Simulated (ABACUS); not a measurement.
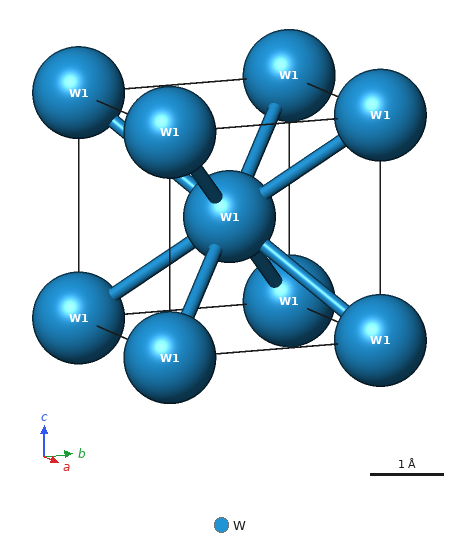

Figure 1. The structure (ball-and-stick view of the cell 2 times as large as that of the calculation, set on its symmetry axes, seen slightly off an axis; atoms are numbered from 1 in the order of the input).

**Run report: W, single-point calculation at one volume of an equation of state (part 1 of 2)**

- system: W (1 atom in the cell)
- method: Kohn-Sham DFT of a periodic cell, TASK, SG15 ONCV 1.2 PBE, no spin polarisation (ABACUS 3.10.1)

The structure derives from an entry of the Crystallography Open Database. It belongs to a series of runs on one base structure; here: volume scaled by 1.0.

The input:
```
INPUT_PARAMETERS
suffix              W
calculation         scf
basis_type          pw
pseudo_dir          ./
symmetry            1
dft_functional      MGGA_X_TASK+LDA_C_PW
ecutwfc             86
pseudo_rcut         10
nspin               1
nbands              18
ks_solver           dav
smearing_method     fd
smearing_sigma      0.00367493
scf_thr             1e-08
scf_nmax            100
mixing_type         broyden
mixing_beta         0.7
cal_force           1
cal_stress          1
mixing_tau          1
kpar                4
```

File STRU:
```
ATOMIC_SPECIES
W 183.8400 W_ONCV_PBE-1.2.upf

LATTICE_CONSTANT
1.8897261246

LATTICE_VECTORS
-1.5823450000 1.5823450000 1.5823450000
1.5823450000 -1.5823450000 1.5823450000
1.5823450000 1.5823450000 -1.5823450000

ATOMIC_POSITIONS
Direct

W
0.0
1
0.0000000000 0.0000000000 0.0000000000 1 1 1
```

File KPT:
```
K_POINTS
0
Gamma
8 8 8 0 0 0
```

Run on 4 threads of Intel Xeon @ 2.90GHz (Ice Lake), 16 GiB of memory available, shared host.

Launched with:
```bash
OMP_NUM_THREADS=1 mpirun -np 4 abacus > log
```

What the program printed:
```
ABACUS v3.10.1

               Atomic-orbital Based Ab-initio Computation at UStc

 ------------------------------------------------------------------------------------

 READING GENERAL INFORMATION
                           global_out_dir = OUT.W/
                           global_in_card = INPUT
                               pseudo_dir = ./
                              orbital_dir =
                                    DSIZE = 4
                                    GSIZE = 1

 READING UNITCELL INFORMATION
                                    ntype = 1
                  lattice constant (Bohr) = 1.88973
              lattice constant (Angstrom) = 1

 READING ATOM TYPE 1
                               atom label = W
                      L=0, number of zeta = 1
                      L=1, number of zeta = 1
                      L=2, number of zeta = 1
             number of atom for this type = 1

                        TOTAL ATOM NUMBER = 1
DIRECT COORDINATES
    atom                   x                   y                   z     mag                  vx                  vy                  vz
taud_W1            0.0000000000        0.0000000000        0.0000000000  0.0000        0.0000000000        0.0000000000        0.0000000000

                          Volume (Bohr^3) = 106.945
                             Volume (A^3) = 15.8476

 Lattice vectors: (Cartesian coordinate: in unit of a_0)
             -1.58234            +1.58234            +1.58234
             +1.58234            -1.58234            +1.58234
             +1.58234            +1.58234            -1.58234
 Reciprocal vectors: (Cartesian coordinate: in unit of 2 pi/a_0)
                   +0           +0.315987           +0.315987
            +0.315987                  +0           +0.315987
            +0.315987           +0.315987                  +0
 The esolver type has been set to : ksdft_pw

                PAO radial cut off (Bohr) = 10

 Read in pseudopotential file is W_ONCV_PBE-1.2.upf
                     pseudopotential type = NC
          exchange-correlation functional = PBE
                 nonlocal core correction = 0
                        valence electrons = 28
                                     lmax = 3
                           number of zeta = 0
                     number of projectors = 8
                           L of projector = 0
                           L of projector = 0
                           L of projector = 1
                           L of projector = 1
                           L of projector = 2
                           L of projector = 2
                           L of projector = 3
                           L of projector = 3
 XC functional updated to : MGGA_X_TASK+LDA_C_PW
          exchange-correlation functional = MGGA_X_TASK+LDA_C_PW
     initial pseudo atomic orbital number = 0

 SETUP THE ELECTRONS NUMBER
             electron number of element W = 28
       total electron number of element W = 28
            AUTOSET number of electrons:  = 28
                           occupied bands = 14
                                   NBANDS = 18
                                   NLOCAL = 9

%%%%%%%%%%%%%%%%%%%%%%%%%%%%%%%%%%%%%%%%%%%%%%%%%%%%%%%%%%%%%%%%%%%%%%%%%%%%%%%%%%%%%%%%%%%%%%%%%%%%%%%%%%
 Warning: the number of valence electrons in pseudopotential > 6 for W: [Xe] 4f14 5d4 6s2
 Pseudopotentials with additional electrons can yield (more) accurate outcomes, but may be less efficient.
 If you're confident that your chosen pseudopotential is appropriate, you can safely ignore this warning.
%%%%%%%%%%%%%%%%%%%%%%%%%%%%%%%%%%%%%%%%%%%%%%%%%%%%%%%%%%%%%%%%%%%%%%%%%%%%%%%%%%%%%%%%%%%%%%%%%%%%%%%%%%

 SETUP THE PLANE WAVE BASIS
 energy cutoff for charge/potential (unit:Ry) = 344
            fft grid for charge/potential = [ 32, 32, 32 ]
                        fft grid division = [ 1, 1, 1 ]
        big fft grid for charge/potential = [ 32, 32, 32 ]
                                     nbxx = 32768
                                     nrxx = 32768

 SETUP PLANE WAVES FOR CHARGE/POTENTIAL
                    number of plane waves = 11489
                         number of sticks = 693

 PARALLEL PW FOR CHARGE/POTENTIAL
     PROC   COLUMNS(POT)             PW
        1            693          11489
 --------------- sum -------------------
        1            693          11489
                            number of |g| = 145
                                  max |g| = 30.9528
                                  min |g| = 0

----------- Double Check Mixing Parameters Begin ------------
mixing_type: broyden
mixing_beta: 0.7
mixing_gg0: 1
mixing_gg0_min: 0.1
mixing_ndim: 8
----------- Double Check Mixing Parameters End ------------

 LATTICE VECTORS: (CARTESIAN COORDINATE: IN UNIT OF A0)
             -1.58234            +1.58234            +1.58234
             +1.58234            -1.58234            +1.58234
             +1.58234            +1.58234            -1.58234
                       right hand lattice = 1
                                   NORM_A = 2.7407
                                   NORM_B = 2.7407
                                   NORM_C = 2.7407
                           ALPHA (DEGREE) = 109.471
                           BETA  (DEGREE) = 109.471
                           GAMMA (DEGREE) = 109.471

 The lattice vectors have been changed (STRU_SIMPLE.cif)

(for optimal symmetric configuration:)
                             BRAVAIS TYPE = 2
                     BRAVAIS LATTICE NAME = 02. Cubic I (body-centered)
                                    ibrav = 2
                                    IBRAV = 2
                                  BRAVAIS = BODY CENTERED CUBIC
                       LATTICE CONSTANT A = 3.16469
Original cell was already a primitive cell.
                        ROTATION MATRICES = 48
              PURE POINT GROUP OPERATIONS = 48
                   SPACE GROUP OPERATIONS = 48
                              POINT GROUP = O_h
               POINT GROUP IN SPACE GROUP = O_h

 SETUP K-POINTS
                                    nspin = 1
                   Input type of k points = Monkhorst-Pack(Gamma)
                                   nkstot = 512
                       right hand lattice = 1
(for reciprocal lattice: )
                             BRAVAIS TYPE = 3
                     BRAVAIS LATTICE NAME = 03. Cubic F (face-centered)
                                    ibrav = 3
                       right hand lattice = 1
(for k-lattice: )
                             BRAVAIS TYPE = 3
                     BRAVAIS LATTICE NAME = 03. Cubic F (face-centered)
                                    ibrav = 3
                       right hand lattice = 1
                        ROTATION MATRICES = 48
                               nkstot_ibz = 29
K-POINTS REDUCTION ACCORDING TO SYMMETRY
     IBZ    DIRECT_X    DIRECT_Y    DIRECT_Z  WEIGHT  ibz2bz
       1  0.00000000  0.00000000  0.00000000  0.0020       0
       2 -0.12500000  0.12500000  0.00000000  0.0234       1
       3 -0.25000000  0.25000000  0.00000000  0.0234       2
       4 -0.37500000  0.37500000  0.00000000  0.0234       3
       5  0.50000000  0.50000000  0.00000000  0.0117       4
       6 -0.25000000  0.12500000  0.12500000  0.0469       9
       7 -0.12500000  0.37500000 -0.25000000  0.0938      10
       8  0.50000000  0.37500000  0.12500000  0.0938      11
       9  0.50000000  0.25000000  0.25000000  0.0469      18
      10  0.37500000  0.37500000  0.25000000  0.0469      19
      11 -0.12500000  0.37500000 -0.12500000  0.0156      73
      12  0.50000000  0.25000000  0.12500000  0.0469      74
      13  0.37500000  0.37500000  0.12500000  0.0234      75
      14 -0.12500000  0.12500000  0.12500000  0.0117      79
      15  0.37500000  0.25000000  0.25000000  0.0469      82
      16 -0.25000000  0.12500000  0.25000000  0.0469      86
      17 -0.37500000  0.37500000  0.12500000  0.0469      93
      18 -0.37500000  0.25000000  0.25000000  0.0469      94
      19  0.50000000  0.50000000  0.12500000  0.0234     100
      20  0.50000000  0.37500000  0.25000000  0.0938     101
      21  0.37500000  0.37500000  0.37500000  0.0156     109
      22  0.25000000  0.25000000  0.25000000  0.0039     146
      23  0.25000000  0.25000000 -0.25000000  0.0117     150
      24 -0.37500000  0.37500000  0.25000000  0.0469     157
      25  0.50000000  0.50000000  0.25000000  0.0234     164
      26  0.50000000  0.37500000  0.37500000  0.0469     165
      27 -0.37500000  0.37500000  0.37500000  0.0117     221
      28  0.50000000  0.50000000  0.37500000  0.0234     228
      29  0.50000000  0.50000000  0.50000000  0.0020     292

                               nkstot now = 29
[... K-POINTS DIRECT COORDINATES: 29 rows ...]

           k-point number in this process = 8
       minimum distributed K point number = 7
[... stars of the k points ...]

[... K-POINTS CARTESIAN COORDINATES: 8 rows ...]

[... K-POINTS DIRECT COORDINATES: 8 rows ...]

 SETUP PLANE WAVES FOR WAVE FUNCTIONS
     energy cutoff for wavefunc (unit:Ry) = 86
              fft grid for wave functions = [ 32, 32, 32 ]
                    number of plane waves = 2123
                         number of sticks = 221

 PARALLEL PW FOR WAVE FUNCTIONS
     PROC   COLUMNS(POT)             PW
        1            221           2123
 --------------- sum -------------------
        1            221           2123

 SETUP NONLOCAL PSEUDOPOTENTIALS IN PLANE WAVE BASIS
 W non-local projectors:
 projector 1 L=0
 projector 2 L=0
 projector 3 L=1
 projector 4 L=1
 projector 5 L=2
 projector 6 L=2
 projector 7 L=3
 projector 8 L=3
      TOTAL NUMBER OF NONLOCAL PROJECTORS = 32

 Init Non-Local PseudoPotential table :
 Init Non-Local-Pseudopotential done.

                                     npwx = 1453

 -------------------------------------------
 SELF-CONSISTENT
 -------------------------------------------
                                 init_chg = atomic

 PW ALGORITHM --------------- ION=   1  ELEC=   1--------------------------------
 Notice: Threshold on eigenvalues was too large.
 hsover_error=0.28 > DRHO=0.253892
 Origin diag ethr = 0.01
 New diag ethr = 0.000906756

 Density error is 0.244127428716
                          Error Threshold = 0.000906755558064
----------------------------------------------------------
     Energy           Rydberg                 eV
----------------------------------------------------------
 E_KohnSham     -536.7997740708      -7303.5356124759
 E_Harris       -541.9480859076      -7373.5819885369
 E_Fermi        2.7748605550         37.7539147037
----------------------------------------------------------

 PW ALGORITHM --------------- ION=   1  ELEC=   2--------------------------------

 Density error is 0.0508660448892
                          Error Threshold = 0.000871883673985
----------------------------------------------------------
     Energy           Rydberg                 eV
----------------------------------------------------------
 E_KohnSham     -537.7063915515      -7315.8707761192
 E_Harris       -531.9261658226      -7237.2267704800
 E_Fermi        2.7553543458         37.4885191116
----------------------------------------------------------

 PW ALGORITHM --------------- ION=   1  ELEC=   3--------------------------------

 Density error is 0.000800586766069
                          Error Threshold = 0.000181664446033
----------------------------------------------------------
     Energy           Rydberg                 eV
```
